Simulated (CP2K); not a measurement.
```xyz
5
Lattice="2.7666 0.0000 0.0000 -0.9222 2.6084 0.0000 0.0000 0.0000 24.0357" Properties=species:S:1:pos:R:3 pbc="T T T"
W     0.9222    1.3042    7.5001
W     0.0000    0.0000    9.7590
W     0.9222    1.3042   12.0178
W     0.0000    0.0000   14.2767
W     0.9222    1.3042   16.5356
```

Not relaxed (largest force 0.9 eV/Å).

Level of theory: Kohn-Sham DFT of a periodic cell, PBE, GTH-PBE with UZH-TZVP basis in CP2K 2026.2.

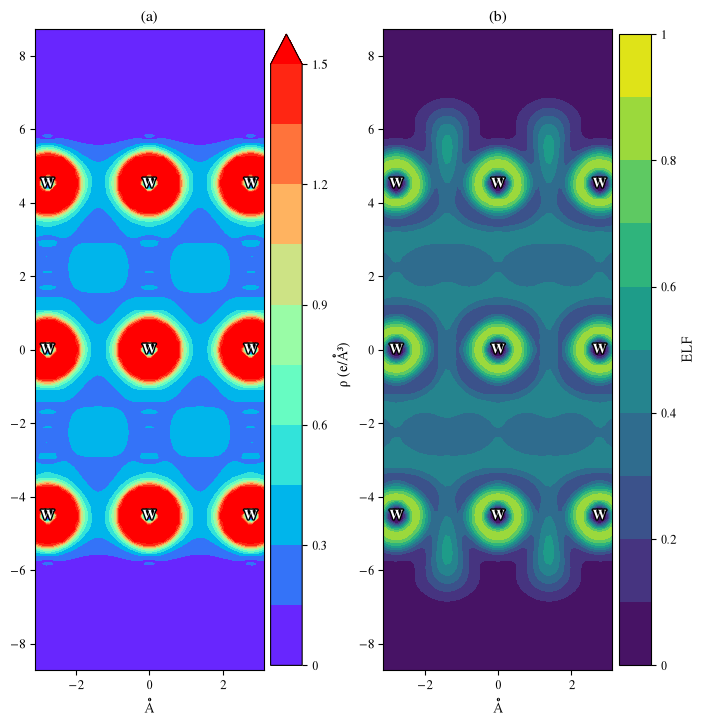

W (slab). (a) valence electron density; (b) electron localisation function on the (010) plane of the calculation cell, a cut from vacuum to vacuum.

In a pseudopotential calculation such maps are meaningful between the atoms, not at the nuclei.

What does the map show?

Atoms in the plane: W.
W–W (2.77 Å): ρ is about 0.45 e/Å³ halfway; the ELF is about 0.40 at the midpoint.
The density dies away to nearly zero in the vacuum.
The features right at W lie inside the core regions, where the map follows smoothed inner orbitals and isn't to be read closely.

Timing: the CP2K run behind this took 2 min of wall time on 2 MPI ranks of Arm Neoverse V2. Launch command: `OMP_NUM_THREADS=1 mpirun -n 2 cp2k.psmp -i w_workfunction.inp -o w_workfunction.out`. The host was shared with other jobs.
